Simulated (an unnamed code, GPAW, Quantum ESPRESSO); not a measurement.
# Angle-resolved view of monolayer P, part 6 of 7

How far below the vacuum do the levels of monolayer P lie, and where along the normal do they sit?

unnamed code, Quantum ESPRESSO 7.5 and GPAW 26.7.0; DFT, PBE, plane-wave PAW, default files, scalar-relativistic (the session's first sound run).

So far, ionisation potential, upper face (eV): step 3 (relaxation, PBE) 4.90; step 4 (layer-resolved bands, DOS and potential, PBE) 4.91; step 6 (Quantum ESPRESSO: planar potential) 4.91.

## 9. The same cell in GPAW

This step: DFT, PBE, PAW datasets of GPAW, plane waves, scalar-relativistic (GPAW 26.7.0).

GPAW, with its own PAW datasets and plane waves, is a further check on the main run's cell.

The input, run.py:

```python
import json
import numpy as np
from ase import Atoms
from ase.parallel import paropen
from gpaw import GPAW, PW, FermiDirac, Mixer, MixerDif, setup_paths

atoms = Atoms(['P', 'P', 'P', 'P'],
              cell=[[4.421104, 0.0, 0.0], [0.0, 3.305993, 0.0], [0.0, 0.0, 17.130768]],
              scaled_positions=[[0.417908, 0.0, 0.561893], [0.082092, 0.5, 0.561893], [0.917908, 0.5, 0.438107], [0.582092, 0.0, 0.438107]],
              pbc=(True, True, True))
params = dict(mode=PW(420),
              xc='PBE',
              kpts={'size': (6, 8, 1), 'gamma': True},
              occupations=FermiDirac(0.02),
              nbands=-8,
              maxiter=200,
              txt='gs.txt',
              mixer=Mixer(0.05, 8, 80))
atoms.calc = calc = GPAW(**params)
atoms.get_potential_energy()
ef = calc.get_fermi_level()
nk, ns = len(calc.get_ibz_k_points()), calc.get_number_of_spins()
out = dict(free=atoms.get_potential_energy(force_consistent=True), ef=ef, nel=calc.get_number_of_electrons(), cell=atoms.cell[:], frac=atoms.get_scaled_positions(wrap=False),
           eig=[[calc.get_eigenvalues(k, s) for k in range(nk)] for s in range(ns)], forces=atoms.get_forces(apply_constraint=False))
out['v'] = calc.get_electrostatic_potential().mean(axis=(0, 1))
out['site_potential'] = calc.get_atomic_electrostatic_potentials()
dos = calc.dos(shift_fermi_level=False)
e = ef + np.arange(-30, 12, 0.05)
out['e'], out['dos'] = e - ef, dos.raw_dos(e, width=0.12)
kpts = [[0.5, 0.0, 0.0], [0.45, 0.0, 0.0], [0.4, 0.0, 0.0], [0.35, 0.0, 0.0], ..., [0.5, 0.035714, 0.0]]  # list cut here
bands = calc.fixed_density(kpts=kpts, symmetry='off', txt='bands.txt', convergence={'bands': -2})
out['band_e'] = [[bands.get_eigenvalues(k, s) for k in range(len(kpts))] for s in range(ns)]
bands.write('bands.gpw', mode='all')
with paropen('out.json', 'w') as f:
    json.dump(out, f, default=lambda a: a.tolist())
```

Started as:

```
$ OMP_NUM_THREADS=1 mpirun -n 4 gpaw python run.py > run.log
```

Numbers of over 12 decimals in the logs are rounded to 6 here.

The log of the run:

```text
__  _  _
 | _ |_)|_||  |
 |__||  | ||/\| - 26.7.0

units:  Angstrom and eV
cores:  4
OpenMP: True

Versions:

Paths:

Git-hashes:

OMP_NUM_THREADS: 1

Environment variables:
  GPAW_CPUPY:          False
  GPAW_DEBUG:          False
  GPAW_MPI_BACKEND:    cgpaw
  GPAW_MPI_OPTIONS:    None
  GPAW_NO_C_EXTENSION: False
  GPAW_NO_GPU_MPI:     False
  GPAW_TRACE:          False
  GPAW_USE_GPUS:       False

Input parameters:
  mode=PW(ecut=420.0),
  kpts=MonkhorstPack(size=(6, 8, 1), gamma=True),
  maxiter=200,
  mixer=Pulay(name='pulay', nmaxold=8, beta=0.05, weight=80, sigma=0.015, g_ss=None),
  nbands=-8,
  occupations=Occupations(name='fermi-dirac', width=0.02, fixmagmom=False),
  xc=XC(name='PBE')

Diagonalizing LCAO Hamiltonian
Converting LCAO to pw mode
   .----------.
  /|          |
 * |          |
 | |          |
 | |          |
 | |          |
 | |          |
 | |          |
 | |          |
 | |          |
 | P          |
 | |  P       |
 | |          |
 | |        P |
 | |   P      |
 | |          |
 | |          |
 | |          |
 | |          |
 | |          |
 | |          |
 | .----------.
 |/          /
 *----------*

Atoms  # Å, Bohr magnetons
|   | symbol |        x |        y |        z |    initial magnetic moments |
|---|--------|----------|----------|----------|-----------------------------|
| 0 |      P | 1.847615 | 0.000000 | 9.625659 | ( 0.0000,  0.0000,  0.0000) |
| 1 |      P | 0.362937 | 1.652996 | 9.625659 | ( 0.0000,  0.0000,  0.0000) |
| 2 |      P | 4.058167 | 1.652996 | 7.505109 | ( 0.0000,  0.0000,  0.0000) |
| 3 |      P | 2.573489 | 0.000000 | 7.505109 | ( 0.0000,  0.0000,  0.0000) |

Unit cell  # Å
| periodic |        x |        y |         z |   lengths |    angles |
|----------|----------|----------|-----------|-----------|-----------|
|      yes | 4.421104 | 0.000000 |  0.000000 |  4.421104 | 90.000000 |
|      yes | 0.000000 | 3.305993 |  0.000000 |  3.305993 | 90.000000 |
|      yes | 0.000000 | 0.000000 | 17.130768 | 17.130768 | 90.000000 |

Number of symmetries: 4
Symmetry operations  # r_c * U_cc + t_c -> r_c
|   | kind |            matrix            |
|---|------|------------------------------|
| 0 |  E   |  1, 0, 0,  0, 1, 0,  0, 0, 1 |
| 1 |  σ   |  1, 0, 0,  0,-1, 0,  0, 0, 1 |
| 2 |  C2  | -1, 0, 0,  0, 1, 0,  0, 0,-1 |
| 3 |  i   | -1, 0, 0,  0,-1, 0,  0, 0,-1 |

BZ-sampling:
  Number of BZ points: 48
  Number of IBZ points: 20

  Monkhorst-Pack size: [6, 8, 1]
  Monkhorst-Pack shift: [0.083333, 0.0625, 0.0]

K-points  # in reciprocal-cell coordinates
|     |                                coordinates |     weight |
|-----|--------------------------------------------|------------|
|   0 | (  0.00000000,   0.00000000,   0.00000000) | 0.02083333 |
|   1 | (  0.00000000,   0.12500000,   0.00000000) | 0.04166667 |
|   2 | (  0.00000000,   0.25000000,   0.00000000) | 0.04166667 |
|   3 | (  0.00000000,   0.37500000,   0.00000000) | 0.04166667 |
|   4 | (  0.00000000,   0.50000000,   0.00000000) | 0.02083333 |
|   5 | (  0.16666667,   0.00000000,   0.00000000) | 0.04166667 |
|   6 | (  0.16666667,   0.12500000,   0.00000000) | 0.08333333 |
|   7 | (  0.16666667,   0.25000000,   0.00000000) | 0.08333333 |
|   8 | (  0.16666667,   0.37500000,   0.00000000) | 0.08333333 |
|   9 | (  0.16666667,   0.50000000,   0.00000000) | 0.04166667 |
| ... |                                            |            |
|  19 | (  0.50000000,   0.50000000,   0.00000000) | 0.02083333 |

Plane wave coefficients: 4949
Cutoff: 420.0 eV

Spin-components: 1 (collinear spins)
Bands:           18
Projectors:      20
Spin-degeneracy: 2
Datatype:        complex128

  Storage: CPU
  Wave functions: 28_506_240 bytes (7_126_560 per core)
  Projectors: 28_506_240 bytes (7_126_560 per core)

Parallelization:
  kpt:    4
  domain: 1
  band:   1

Density:
  Valence electrons: 20.0
  Components: 1
  Grid points: [21 16 81]
  Charge: 0.0  # |e|

Potential:
  Grid points: [21 16 81]

species:
  P:
    name:    Phosphorus
    Z:       15.0
    valence: 5
    core:    10
    charge:  0.0  # [|e|]
    file:    P.PBE.gz
    compensation charges:
      type: gauss
      rc: 0.30  # [Å]
      lmax: 2
    cutoffs:
      filter: 1.69  # [Å]
      core: 1.81  # [Å]
    projectors
    | kind |    occ | energy [eV] | rcut [Å] |
    |------|--------|-------------|----------|
    |   3s |  2.000 |     -13.968 |    0.953 |
    |   3p |  3.000 |      -5.506 |    0.953 |
    |    s |        |      13.244 |    0.953 |
    |    p |        |      21.705 |    0.953 |
    |    d |        |       0.000 |    0.953 |

    Using partial waves for P as LCAO basis

Reference energy: -37211.654635  # eV

eigensolver:
  PPCG
  Converge bands: occupied
  niter=2

density mixing:
  Pulay-Mixer
  Linear mixing parameters: 0.05
  Old densities: 8
  Fourier metric: weight=80, sigma=0.015

occupation numbers:
  Fermi-Dirac:
    width: 0.0200  # eV

poisson solver:
  ecut: 3360.0  # eV

xc functional:
  name: PBE with 2 nearest neighbor stencil

convergence criteria:
- Maximum [total energy] change in last 3 cyles: 0.0005 eV / valence electron
- Maximum integral of absolute [dens]ity change: 0.0001 electrons / valence electron
- Maximum integral of absolute [eigenst]ate change: 4e-08 eV^2 / valence electron
maximum number of iterations: 200

SCF iterations
|iter     |      energy | eigst |  dens |
|---------|-------------|-------|-------|
|iter:   1|  -21.330850 | +0.20 |       |
|iter:   2|  -21.379752 | -1.36 | -0.99 |
|iter:   3|  -21.272575 | -2.38 | -1.02 |
|iter:   4|  -21.268398 | -2.76 | -1.40 |
|iter:   5|  -21.266123c| -3.10 | -1.86 |
|iter:   6|  -21.265095c| -4.09 | -2.08 |
|iter:   7|  -21.264540c| -4.25 | -2.46 |
|iter:   8|  -21.264537c| -5.37 | -2.80 |
|iter:   9|  -21.264511c| -5.11 | -2.90 |
|iter:  10|  -21.264509c| -6.06 | -3.44 |
|iter:  11|  -21.264507c| -6.43 | -3.57 |
|iter:  12|  -21.264507c| -7.13 | -4.13c|
|iter:  13|  -21.264507c| -7.62c| -4.45c|

Converged in 13 steps
Energy contributions relative to reference atoms: (reference = -37211.654635)

Energy contributions:
  Kinetic:          24.633766
  Coulomb:         -23.694940
  Zero:             -0.091715
  External:          0.000000
  Xc:              -22.111618
  Entropy:          -0.000000
  Spinorbit:         0.000000
  ----------------------------
  Free energy:     -21.264507
  Extrapolated:    -21.264507

dipole moment: (0.000006, -17.912829, 0.000024)  # |e|*Ang

Fermi level: -1.185
Eigenvalues  # (at kpt = [0.000, 0.000, 0.000])
| band index |      eig [eV] | occ [0-2] |
|------------|---------------|-----------|
|          0 |       -16.755 |     2.000 |
|        ... |               |           |
|          2 |       -10.600 |     2.000 |
|          3 |        -7.357 |     2.000 |
|          4 |        -6.267 |     2.000 |
|          5 |        -6.065 |     2.000 |
|          6 |        -5.099 |     2.000 |
|          7 |        -3.425 |     2.000 |
|          8 |        -3.378 |     2.000 |
|          9 |        -1.553 |     2.000 |
|         10 |        -0.812 |     0.000 |
|         11 |        -0.065 |     0.000 |
|         12 |         1.092 |     0.000 |
|         13 |         1.861 |     0.000 |
|         14 |         2.814 |     0.000 |
|         15 |         2.837 |     0.000 |
|         16 |         3.993 |     0.000 |
|         17 |         4.567 |     0.000 |

Gap: 0.741 eV
Transition (v -> c):
  (s=0, k=0, n=9, [0.00, 0.00, 0.00]) -> (s=0, k=0, n=10, [0.00, 0.00, 0.00])
No difference between direct/indirect transitions

Forces  # eV/Ang
|        x |       y |        z |
|----------|---------|----------|
|  0.02829 | 0.00000 |  0.12543 |  # P    0
| -0.02828 | 0.00000 |  0.12543 |  # P    1
|  0.02828 | 0.00000 | -0.12543 |  # P    2
| -0.02829 | 0.00000 | -0.12543 |  # P    3

```

Numbers from this step:

| Quantity | Value |
| --- | --- |
| free energy | -21.26 eV |
| Fermi energy | -1.185 eV |
| gap on the k-mesh | 0.7408 eV |
| ionisation potential, upper face | 4.905 eV |
| upper vacuum level less the lowest empty level (Kohn–Sham affinity) | 4.164 eV |
| ionisation potential, lower face | 4.905 eV |

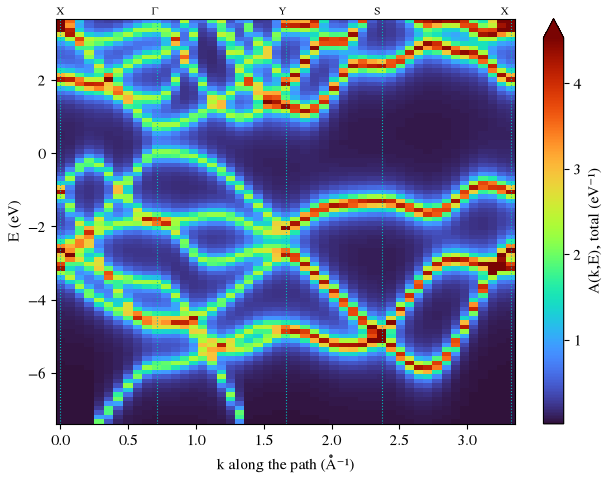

A(k,E), total over k along the path and E. Zero: valence-band maximum.

Peaks of A(k,E) at the labelled points: for each region the eleven nearest the zero at most, each over 6 % of that point's highest, and the highest may be left out; weight and spread sum the levels within three half widths or 0.3 eV, so near peaks share levels. Peaks of the spectral function, the first 40 of 71 rows:

| point | weight on | E (eV) | A (1/eV) | weight near the peak | rms spread of levels (eV) |
| --- | --- | --- | --- | --- | --- |
| X | total | -3.11 | 4.652 | 2 | 0 |
| X | total | -2.63 | 4.667 | 2 | 0 |
| X | total | -1.05 | 4.315 | 2 | 0 |
| X | total | 2.03 | 4.339 | 2 | 0 |
| X | total | 3.45 | 6.085 | 4 | 0.097 |
| X | total | 3.55 | 6.078 | 4 | 0.097 |
| X | top | -3.11 | 1.014 | 0.466 | 0 |
| X | top | -2.65 | 0.35 | 0.12 | 0 |
| X | top | -1.05 | 0.397 | 0.182 | 0 |
| X | top | 2.03 | 0.592 | 0.272 | 0 |
| X | top | 3.59 | 1.181 | 0.651 | 0.083 |
| X | middle | -3.11 | 1.056 | 0.457 | 0 |
| X | middle | -2.63 | 0.983 | 0.416 | 0 |
| X | middle | -1.05 | 1.371 | 0.64 | 0 |
| X | middle | 2.03 | 0.634 | 0.29 | 0 |
| X | middle | 3.43 | 1.04 | 0.647 | 0.096 |
| Γ | total | -5.81 | 2.205 | 1 | 0 |
| Γ | total | -4.67 | 3.059 | 2 | 0.101 |
| Γ | total | -4.55 | 3.063 | 2 | 0.101 |
| Γ | total | -3.55 | 2.259 | 1 | 0 |
| Γ | total | -1.85 | 4.203 | 2 | 0.024 |
| Γ | total | 0.01 | 2.276 | 1 | 0 |
| Γ | total | 0.75 | 2.331 | 1 | 0 |
| Γ | total | 1.49 | 2.299 | 1 | 0 |
| Γ | total | 2.65 | 2.294 | 1 | 0 |
| Γ | total | 3.41 | 2.327 | 1 | 0 |
| Γ | top | -5.81 | 0.403 | 0.185 | 0 |
| Γ | top | -4.53 | 0.402 | 0.244 | 0.098 |
| Γ | top | -3.55 | 0.128 | 0.051 | 0 |
| Γ | top | -1.85 | 0.533 | 0.252 | 0.022 |
| Γ | top | 0.01 | 0.508 | 0.226 | 0 |
| Γ | top | 0.75 | 0.568 | 0.253 | 0 |
| Γ | top | 1.49 | 0.246 | 0.1 | 0 |
| Γ | top | 2.65 | 0.229 | 0.098 | 0 |
| Γ | top | 3.43 | 0.134 | 0.043 | 0 |
| Γ | middle | -5.81 | 0.695 | 0.32 | 0 |
| Γ | middle | -4.71 | 0.725 | 0.37 | 0.076 |
| Γ | middle | -3.55 | 0.567 | 0.257 | 0 |
| Γ | middle | -1.85 | 0.425 | 0.199 | 0.024 |
| Γ | middle | 0.01 | 0.55 | 0.248 | 0 |

From the valence-band maximum. Table of planar mean, electrostatic potential by z:

```
z (Å)  planar mean, electrostatic potential (eV)
    0                                       4.90
    1                                       4.90
    2                                       4.90
    3                                       4.90
    4                                       4.90
    5                                       4.87
    6                                       4.24
    7                                      -7.04
    8                                      -8.24
    9                                      -4.94
   10                                      -11.2
   11                                       3.92
   12                                       4.86
   13                                       4.90
   14                                       4.90
   15                                       4.90
   16                                       4.90
   17                                       4.90
```

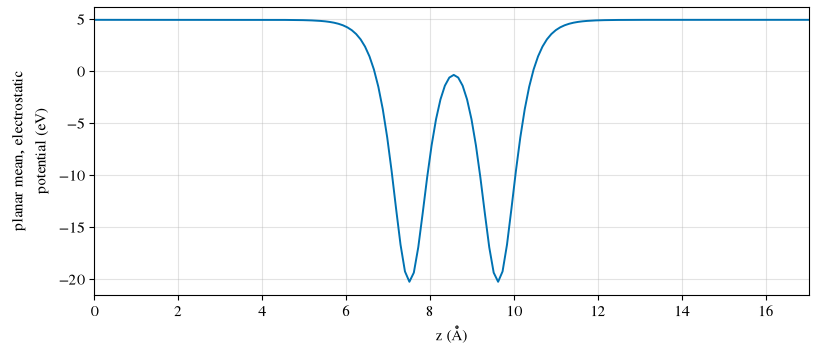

Planar mean, electrostatic potential, plotted against z.

The DOS has structure finer than the step of the table below, so its rows give means over 1 eV, whole bins alone (the curve runs from -16.4 to 4.57 eV). Peaks (eV: height): -9.2: 3.63, -3.4: 4.24, 1.9: 3.82, 2.6: 4.40, 3.0: 4.11, 3.7: 4.09, 4.5: 4.24.

DOS against E, zero at the valence-band maximum; means over each step:

| E (eV) | DOS (states/eV/cell) |
| --- | --- |
| -15 | 0.526 |
| -14 | 0.871 |
| -13 | 1.14 |
| -12 | 1.23 |
| -11 | 0.366 |
| -10 | 0.947 |
| -9 | 1.37 |
| -8 | 0.785 |
| -7 | 0.326 |
| -6 | 1.37 |
| -5 | 2.15 |
| -4 | 1.76 |
| -3 | 2.60 |
| -2 | 2.19 |
| -1 | 2.10 |
| 0 | 0.265 |
| 1 | 0.811 |
| 2 | 2.59 |
| 3 | 3.44 |
| 4 | 2.57 |

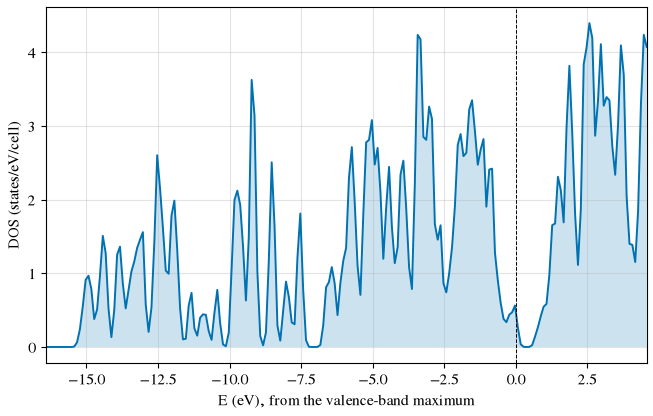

DOS, plotted against E.

Levels are drawn here with a half width of 0.15 eV, so heights of A(k,E) don't compare between steps with other widths.

(Continued in part 7 of 7.)

[Logs are printed without paths, hosts, clocks, repeated set-up lines and the standing remarks that a program may print on its own settings, such as how far it seeks lower states.]

[Hosts, paths, dates, database ids (printed as entryN), source tags and the programs' standing remarks are cut or masked in the printed files.]

[Maps of the electrostatic potential energy from the unnamed code leave out the sawtooth potential of an applied field or a dipole correction, so their vacuum need not be flat; work functions include it.]
